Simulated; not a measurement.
# Geometry relaxation, with input and output: GdAsS (part 1 of 5)

The run: geometry relaxation of GdAsS (disordered cell, 18 atoms in the cell). Method and program: DFT PBE, scalar-relativistic, plane waves, PAW, spin-polarised.

The structure derives from a Materials Project entry. It belongs to a series of runs on one base structure; here: the quenched cell relaxed, volume free. Figures and captions count atoms from 1; the log counts them from 0 in places.

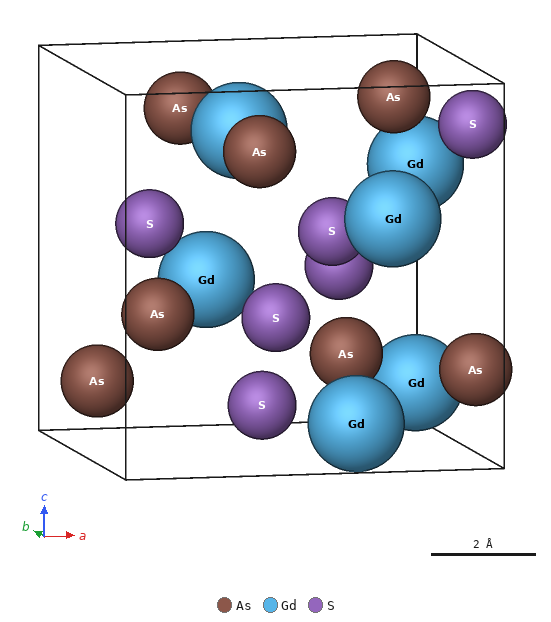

*The starting structure (spheres-only view of the cell of the calculation, seen slightly off an axis). An atom can appear more than once, as a periodic image.*

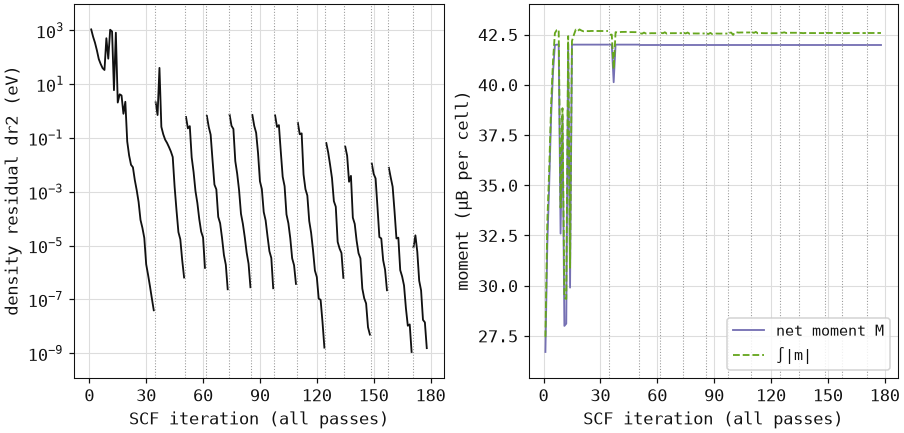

*Convergence of the self-consistent field: density residual dr2 and magnetic moment against the SCF iteration. The dotted lines part the SCF passes of the relaxation: geometry steps, rejected trials and re-solves on a re-selected basis.*

The 13 passes take 8 to 34 iterations each, 178 in all. The net moment goes from 26.7 to 42.0 μB per cell.

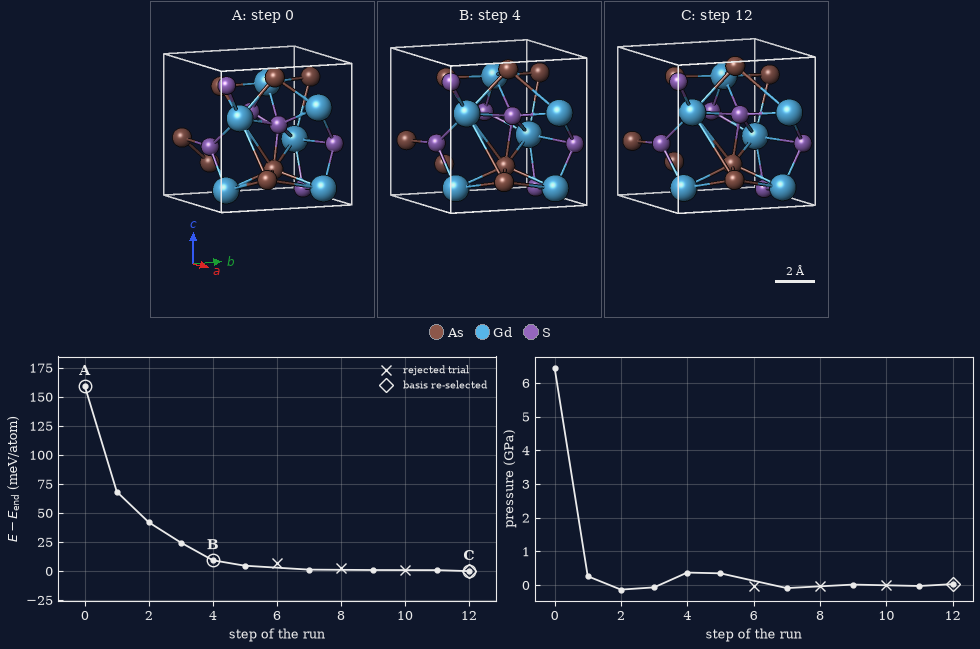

*Frames of the relaxation (ball-and-stick view of the cell of the calculation, seen slightly off an axis) above the curves, on which the letters mark them (the first geometry is step 0 here and step 1 in the log).*

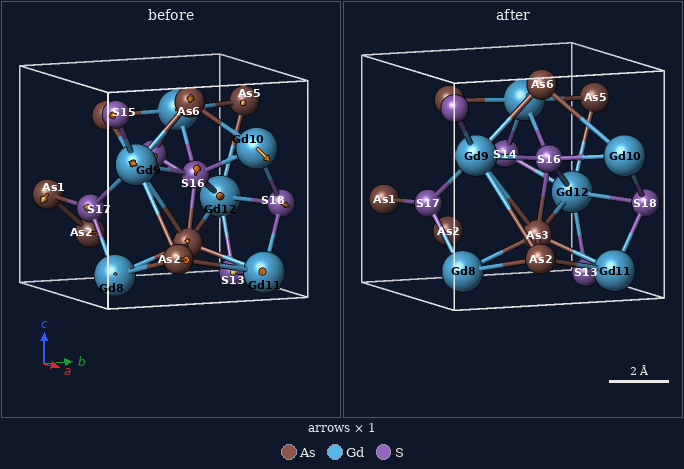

*Before (left) and after (right) the relaxation, at one scale (ball-and-stick view of the cell of the calculation, seen slightly off an axis). The orange arrows give the displacements (without the part carried along by the change of the cell), at true length.*

The largest move relative to the cell is that of Gd10, 0.71 Å. By element the largest moves are Gd 0.71 Å, As 0.68 Å, S 0.57 Å. The volume changes by +15.5 %, with a = b = c 7.477 → 7.846 Å (+4.9 %). Among the contacts that change: As1–As2 2.564 → 3.573 Å, As6–Gd10 2.792 → 3.745 Å, As1–Gd9 3.220 → 4.161 Å, As2–Gd9 3.658 → 4.238 Å. Bonds break: As1–As2 (2.56 → 3.57 Å), As1–Gd9 (3.22 → 4.16 Å). Among the angles that change: Gd9–S16–Gd10 104.4° → 133.8°, Gd8–S15–Gd10 126.8° → 153.9°, As1–S18–Gd9 75.5° → 101.1°. Over 11 geometry steps the energy falls by 158 meV per atom. The largest force component goes from 1.8 to 0.036 eV/Å. Pressure: 6.46 GPa at the start and 0.03 GPa at the end. The line search rejected the trial steps at points 6, 8, 10 (counted from 0) and went back. A last SCF at the same geometry on a re-selected plane-wave basis shifts the energy by −0.9 meV per atom. (Atoms are counted from 1 in the order of the input.)

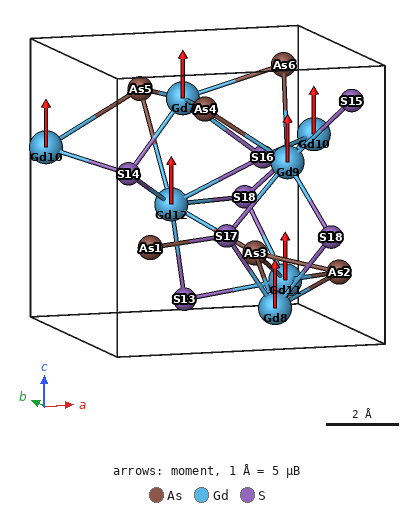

*Magnetic moments of the sites as red arrows (ball-and-stick view of the cell of the calculation, seen slightly off an axis; atoms are numbered from 1 in the order of the input); small moments hardly show. The run is collinear, so the axis drawn is arbitrary.*

Site moments: Gd8 (6.89 μB); Gd10, Gd11 (6.88 μB); Gd7, Gd9 (6.87 μB); Gd12 (6.86 μB). They are counted near the atoms and needn't add up to the moment of the cell.

These pictures come from the run below.

## Input
```yaml
crystal:
  lattice:
    - [7.4770903314, 0.0, 0.0]
    - [0.0, 7.4770903314, 0.0]
    - [0.0, 0.0, 7.4770903314]
  atoms:
    - { symbol: As, position: [0.1060027041, 0.0919854542, 0.4152430641] }
    - { symbol: As, position: [0.005021655, 0.3491134929, 0.211981551] }
    - { symbol: As, position: [0.704885481, 0.5296007657, 0.2392964026] }
    - { symbol: As, position: [0.4121535163, 0.2545202952, 0.8078443905] }
    - { symbol: As, position: [0.3656222944, 0.9616799819, 0.8311933966] }
    - { symbol: As, position: [0.8209593452, 0.4886797107, 0.9081005596] }
    - { symbol: Gd, position: [0.4376245029, 0.5997325037, 0.8175134029], spin: 7.6 }
    - { symbol: Gd, position: [0.6521531163, 0.1879815833, 0.102933019], spin: 7.6 }
    - { symbol: Gd, position: [0.7621748406, 0.2458608759, 0.623916205], spin: 7.6 }
    - { symbol: Gd, position: [0.9426933844, 0.7693987157, 0.69405733], spin: 7.6 }
    - { symbol: Gd, position: [0.9507421466, 0.8031017647, 0.121041456], spin: 7.6 }
    - { symbol: Gd, position: [0.4027711851, 0.8246726021, 0.4025175896], spin: 7.6 }
    - { symbol: S, position: [0.5500210938, 0.8240470137, 0.071659539] }
    - { symbol: S, position: [0.1963785844, 0.5779508555, 0.5854464982] }
    - { symbol: S, position: [0.9323600663, 0.0704584366, 0.8870037037] }
    - { symbol: S, position: [0.6792055234, 0.5793819939, 0.5505638483] }
    - { symbol: S, position: [0.433848478, 0.1627430477, 0.3878377745] }
    - { symbol: S, position: [0.784726684, 0.961233807, 0.4100576257] }
basis:
  ecutwfc: 420
kpoints:
  mp_grid: { grid: [1, 1, 1] }
hamiltonian:
  xc: pbe
scf:
  occupations: { method: gaussian, width: 0.05 }
  lower_state_search: "off"
output:
  forces: true
  stress: true
  eigenvalues: true
  populations: true
magnetization:
  spin_polarized: true
relax:
  adjacent_minimum: "off"
  f_tol: 0.05
  max_steps: 45
  cell: { stress_tol: 0.3, fix: [shape] }
```

Launched with:
```bash
dft run input.yaml --threads 8 --pin off --max-ram 14336MiB --backend cpu --events-out ev --progress --plain --runs-dir out
```

## Output
```
Gd: projections on atomic orbitals take those of the free atom [Kr 4d10] 4f7 5s2 5p6 5d1 6s2, of charge +0.00 (hamiltonian.pseudopotentials.projection_atoms); the dataset's partial waves leave at most 2.5e-4 of an orbital's norm unspanned inside its sphere
Engine: dft, aarch64-unknown-linux-gnu
Pseudopotentials: kind: paw
Pseudopotential: As, paw, valence charge 15, recommended cutoff 420 eV (normal), As.paw
Pseudopotential: Gd, paw, valence charge 18, recommended cutoff 420 eV (normal), Gd.paw
Pseudopotential: S, paw, valence charge 6, recommended cutoff 420 eV (normal), S.paw
Functional definition: PBE
  parameter kappa = 0.804
  parameter beta = 0.06672455060314922
  exchange = pbe_x(kappa = kappa, mu = beta*pi^2/3)
  correlation = pbe_c(beta = beta)
Crystal: 18 atoms, lattice volume = 418.021 Å³
Basis set: ecut = 420 eV, 8217 PW (Γ), exchange–correlation on 100×100×100 points (8 copies of the dense FFT grid, shifted against one another)
Bands: 168, of which v1, the nominal top of the filled ones, is band 117 counted from 1 (116 counted from 0)
Symmetry: 1 space group operations
Space group: P1 (ITA 1), of the structure as read, at distance tolerance 7.5e-5 Å
Magnetic group: BNS 1.1 (UNI 1), of the structure as read, at distance tolerance 7.5e-5 Å
k-points: 1
Non-local potential: As, projectors of the file, l = 0: 2, l = 1: 2, l = 2: 3, l = 3: 1
Non-local potential: Gd, projectors of the file, l = 0: 3, l = 1: 2, l = 2: 2, l = 3: 3
Non-local potential: S, projectors of the file, l = 0: 2, l = 1: 2, l = 2: 2
PAW form: soft (Blöchl's): semilocal exchange-correlation on the pseudo side does not see the compensation charge
PAW one-centre angular grid: As, 590 points (default); XC on 64 Gauss nodes
PAW one-centre angular grid: Gd, 590 points (default); XC on 64 Gauss nodes
PAW one-centre angular grid: S, 110 points (default); XC on 64 Gauss nodes
Initial density: superposition of atomic densities (chi_scale 0.1, normalization cell, long waves kept (reshape's long-wave potential 0.10 eV rms))
Starting moments: Σ|m| = 45.6 μB on 6 of 18 sites
Initial wavefunctions: pseudopotential atomic-orbital guess
Functional: x = pbe(κ = 0.804, μ = 0.2195149727645171), c = pbe(β = 0.06672455060314922)
```

The PBE cell relaxation behind this (18 atoms in its input) needed 52 s of wall time on 8 threads of Arm Neoverse V1, with a peak memory of 0.87 GiB. The host was shared, so the time is rough. The program was a development build.
